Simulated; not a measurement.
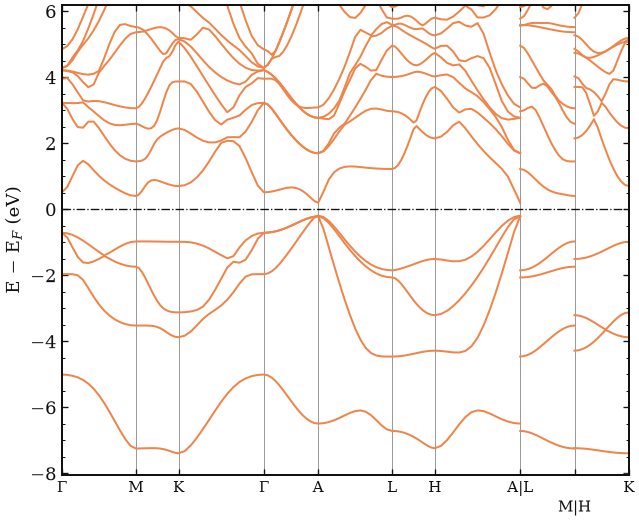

Band structure. Energies are counted from the Fermi level.

**Which Bravais lattice do the labels of the path belong to?**

A hexagonal (primitive) lattice: the path Γ–M–K–Γ–A–L–H–A|L–M|H–K runs through the special points of its Brillouin zone.

This input was run:

```
crystal:
  lattice:
    - [4.2536474894, 0.0, 0.0]
    - [-2.1268237447, 3.6837667846, 0.0]
    - [0.0, 0.0, 5.0140709206]
  atoms:
    - { symbol: Sr, position: [0.3333333333, 0.6666666667, -0.0014265357] }
    - { symbol: Ga, position: [0.0, 0.0, 0.5566407712] }
    - { symbol: Ge, position: [0.6666666667, 0.3333333333, 0.4353408545] }
    - { symbol: H, position: [0.0, 0.0, 0.90804491] }
basis:
  ecutwfc: 420
kpoints:
  mp_grid: { grid: [9, 9, 8] }
  band_path:
    path:
      - [[0.0, 0.0, 0.0], [0.5, 0.0, 0.0], [0.33333333, 0.33333333, 0.0], [0.0, 0.0, 0.0], [0.0, 0.0, 0.5], [0.5, 0.0, 0.5], [0.33333333, 0.33333333, 0.5], [0.0, 0.0, 0.5]]
      - [[0.5, 0.0, 0.5], [0.5, 0.0, 0.0]]
      - [[0.33333333, 0.33333333, 0.5], [0.33333333, 0.33333333, 0.0]]
    npoints: 14
hamiltonian:
  xc: pbe
scf:
  occupations: { method: gaussian, width: 0.02 }
  n_extra_bands: 10
output:
  forces: true
  stress: true
  eigenvalues: true
  populations: true
  dos: { projected: true, de: 0.02, nscf_kmesh: { grid: [14, 14, 12] } }
  bader: true
  write_density: true
  write_potential: true
  elf: true
  volumetric_format: npy
```

Run as:
```bash
dft run input.yaml --threads 1 --pin off --max-ram 2560MiB --backend cpu --events-out ev --progress --plain --runs-dir out
```

**Is there a gap? Give its size, its kind and where the band edges lie.**

The bands leave a gap. The gap along this path is 0.39 eV and direct: both edges lie at A.

**How much do the top valence band and the lowest conduction band disperse along the path?**

The top valence band spans 1.7 eV and the lowest conduction band 2.5 eV.

Time and hardware: the PBE single point behind this (4 atoms in its input) took 92 s of wall time on one thread of Intel Xeon Platinum 8488C (Sapphire Rapids). The host was shared, so the time is rough. The program was a development build.
